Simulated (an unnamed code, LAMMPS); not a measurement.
# Site preference of a vacancy of O in amorphous Al2O3 at 2.62 g/cm^3 (90 atoms): runs compared

At which site of amorphous Al2O3 at 2.62 g/cm^3 (90 atoms) does a vacancy of O cost least, and what about the site decides it?

Computed with the unnamed code: Kohn-Sham DFT, PBE, PAW (set soft_2), plane waves.

## 1. The cell as built

The cell holds 90 atoms: 36 Al and 54 O. Its edges and angles: a = 10.513 Å, b = 10.513 Å, c = 10.513 Å, α = 90.0°, β = 90.0°, γ = 90.0°. 90 atoms (36 Al, 54 O) placed at random at 2.62 g/cm³, melted at 5000 K for 10 ps at fixed volume with the Morse and Coulomb pair potential with partial charges (Pedone, Malavasi, Menziani, Cormack and Segre, J. Phys. Chem. B 110, 11780 (2006)). Quenched from 5000 K to 300 K at 50 K/ps and fixed volume, held 5 ps, then minimised at fixed cell.

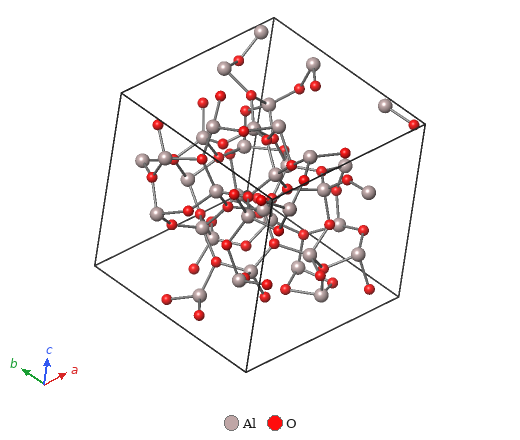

The cell as built. Some periodic images of atoms are drawn too.

Limits known from the start: The quench rate of 50 K/ps is orders of magnitude faster than experiment, which tends to freeze in extra defects. The starting topology of bonds comes from the classical model, and needn't be the one that DFT or experiment would give. Sampling is at Γ alone, for a cell whose shortest periodic width is 11 Å.

## 2. The reference run

The reference is a single point at the end of the relaxation.

Every defect cell starts from the geometry of this run and is relaxed in the fixed cell.

Its input, with most atom lines left out:

```yaml
crystal:
  lattice:
    - [10.5128, 0.0, 0.0]
    - [0.0, 10.5128, 0.0]
    - [0.0, 0.0, 10.5128]
  atoms:
    - { symbol: Al, position: [0.22429, 0.52418, 0.62934] }
    - { symbol: Al, position: [0.41579, 0.88489, 0.38547] }
    - { symbol: Al, position: [0.66212, 0.56005, 0.25651] }
    - { symbol: Al, position: [0.47007, 0.43967, 0.46688] }
    - { symbol: Al, position: [0.73734, 0.54866, 0.53842] }
    - { symbol: Al, position: [0.16016, 0.94636, 0.56865] }
    - { symbol: Al, position: [0.46792, 0.72051, 0.12754] }
    [... atom lines 8 to 90 left out ...]
kpoints:
  mp_grid: { grid: [1, 1, 1] }
hamiltonian:
  xc: pbe
scf:
  occupations: { method: fermi_dirac, width: 0.025 }
output:
  forces: true
  stress: true
  populations: true
  dos:
    method: { smearing: { sigma: 0.08 } }
    de: 0.1
    projected: { site_lists: { Al: [Al], O: [O] } }
  eigenvalues: true
  write_density: true
  write_potential: true
  volumetric_format: npy
```

| Item | Value |
| --- | --- |
| free energy per atom | -556.8077 eV/atom |
| r.m.s. force component | 0.00869 eV/Å |
| pressure | -2.456 GPa |

Filled and empty levels are parted by 3.30 eV (at Γ alone); a semilocal functional tends to put such gaps too low. In a disordered cell it changes from sample to sample, and tail or defect levels can set it.

## 3. The runs

Each row is one run, on 4 threads of AMD EPYC 9B45 (Zen 5), shared host. The free energy is the program's total, comparable only between runs with the same functional, potentials and atoms.

| run | atoms | outcome | ionic steps, all passes | free energy (eV) | time | host memory (GiB) |
| --- | --- | --- | --- | --- | --- | --- |
| Single point at the start | 90 | converged | - | -50110.539 | 5.4 s | 1.3 |
| Relaxation | 90 | converged | 6 | -50112.696 | 18 s | 1.3 |
| Single point at the relaxed geometry | 90 | converged | - | -50112.696 | 6.7 s | 1.3 |
| Vacancy of O, site O72 | 89 | converged | 6 | -49542.705 | 24 s | 1.3 |
| Vacancy of O, site O55 | 89 | converged | 12 | -49542.025 | 45 s | 1.3 |
| Vacancy of O, site O76 | 89 | converged | 7 | -49541.652 | 28 s | 1.3 |
| Vacancy of O, site O73 | 89 | converged | 13 | -49541.904 | 54 s | 1.3 |
| Vacancy of O, site O50 | 89 | converged | 9 | -49541.334 | 35 s | 1.3 |
| Vacancy of O, site O53 | 89 | converged | 7 | -49542.530 | 28 s | 1.3 |
| Vacancy of O, site O68 | 89 | converged | 7 | -49541.401 | 28 s | 1.3 |
| Vacancy of O, site O56 | 89 | converged | 18 | -49542.479 | 70 s | 1.3 |
| Vacancy of O, site O87 | 89 | converged | 6 | -49541.588 | 23 s | 1.3 |

In some runs the program notes that the exchange-correlation potential is rough where the density is thin.

The surroundings of site O72, the cheapest one, after relaxation: 15 atoms, nearest first, with positions taken from that point. Atoms keep their numbers of the cell before the removal, where the removed atom was number 72.

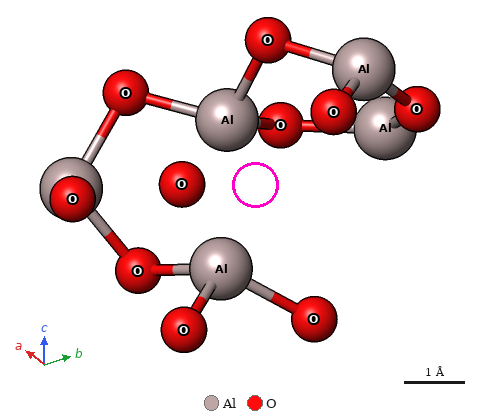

The atoms of the table, within 3.3 Å (arrows a, b, c point along x, y, z); some may hide others. A ring marks the centre wherever it is empty.

| atom | x | y | z | distance (Å) | bonds |
| --- | --- | --- | --- | --- | --- |
| Al12 | -0.02 | -0.57 | 1.40 | 1.52 | 3 |
| Al34 | -0.43 | -0.95 | -1.12 | 1.54 | 3 |
| O80 | 0.91 | 0.83 | 2.10 | 2.44 | 3 |
| O87 | -2.03 | -0.12 | -1.60 | 2.59 | 3 |
| O68 | -1.75 | -0.61 | 2.09 | 2.79 | 3 |
| Al22 | 0.45 | 2.44 | 1.29 | 2.80 | 4 |
| O64 | -0.64 | -2.73 | -0.56 | 2.86 | 3 |
| O38 | 1.53 | 2.53 | -0.02 | 2.96 | 2 |
| O43 | 0.79 | -2.06 | 1.98 | 2.97 | 3 |
| O69 | 0.61 | -1.02 | -2.73 | 2.98 | 3 |
| O76 | -1.36 | 2.35 | 1.37 | 3.05 | 3 |
| O88 | 2.82 | 0.35 | -1.35 | 3.15 | 3 |
| O53 | 2.12 | -2.28 | -0.56 | 3.16 | 2 |
| Al14 | 0.94 | -3.06 | 0.38 | 3.22 | 4 |
| Al5 | -2.47 | 1.01 | 1.89 | 3.27 | 4 |

The column of bonds counts only the pairs O-Al within 2.33 Å; other neighbours, such as metal atoms beside each other in a compound, aren't counted, and periodic images can show an atom twice.

## 4. The sites compared

All these cells hold the same atoms, so their energies can be compared with no chemical potential.

| site | neighbours | mean distance (Å) | atoms within 6 Å | energy over the best site (eV) | before relaxation (eV) | gain on relaxing (eV) |
| --- | --- | --- | --- | --- | --- | --- |
| O72 | Al2 | 1.71 | 68 | 0.00 | 0.00 | 0.53 |
| O53 | Al2 | 1.69 | 63 | 0.17 | 0.24 | 0.59 |
| O56 | Al3 | 1.84 | 72 | 0.23 | 0.58 | 0.88 |
| O55 | Al4 | 1.97 | 66 | 0.68 | 0.62 | 0.46 |
| O73 | Al3 | 1.82 | 68 | 0.80 | 0.52 | 0.25 |
| O76 | Al3 | 1.87 | 76 | 1.05 | 0.71 | 0.18 |
| O87 | Al3 | 1.83 | 73 | 1.12 | 0.76 | 0.17 |
| O68 | Al3 | 1.82 | 69 | 1.30 | 0.92 | 0.15 |
| O50 | Al3 | 1.83 | 71 | 1.37 | 0.95 | 0.11 |

Neighbours are those of the relaxed host within 2.33 Å (O-Al); other pairs aren't counted.

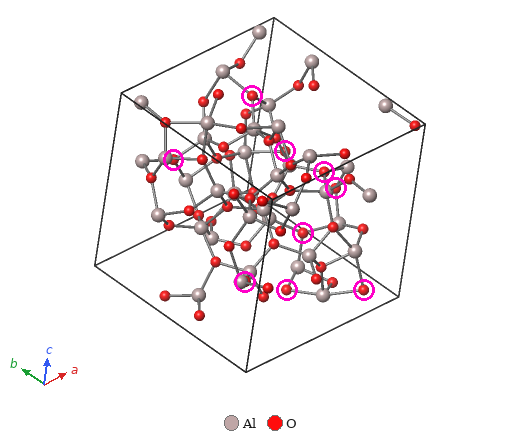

The relaxed cell with the tried sites ringed. Some periodic images of atoms are drawn too.

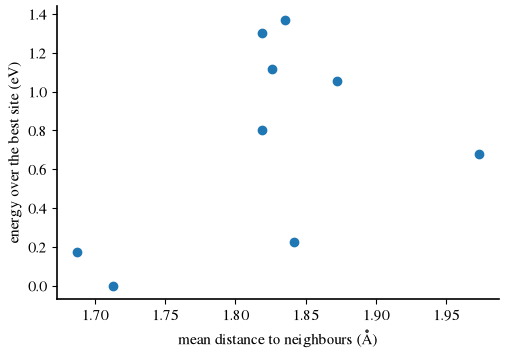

Site energy against the site's surroundings.

## 5. Outcome

The cheapest site is O72 (2 neighbours, Al2); the dearest, O50 (3 neighbours, Al3), costs 1.4 eV more. By coordination the energies over the best site are 0.00 to 0.17 eV with 2 neighbours, 0.23 to 1.37 eV with 3 neighbours and 0.68 eV with 4 neighbours. Relaxation gains 0.11 to 0.88 eV and leaves the best site the same.

**Limits.** Defects are neutral and interact with their images. The defect cells ran without spin polarisation, so cut bonds can't carry moments. In a disordered cell the relaxation can also rearrange atoms far from the site. Only 9 of the 54 O sites were tried; unless symmetry makes the others alike to these, a cheaper one may exist. The pressure of -2.5 GPa shows the cell to be stretched for this functional.

The DFT runs together took 6.1 min of wall time.

[Logs are printed without paths, hosts, clocks, repeated set-up lines and the standing remarks that a program may print on its own settings, such as how far it seeks lower states.]

[Hosts, paths, dates, database ids (printed as entryN), source tags and the programs' standing remarks are cut or masked in the printed files.]
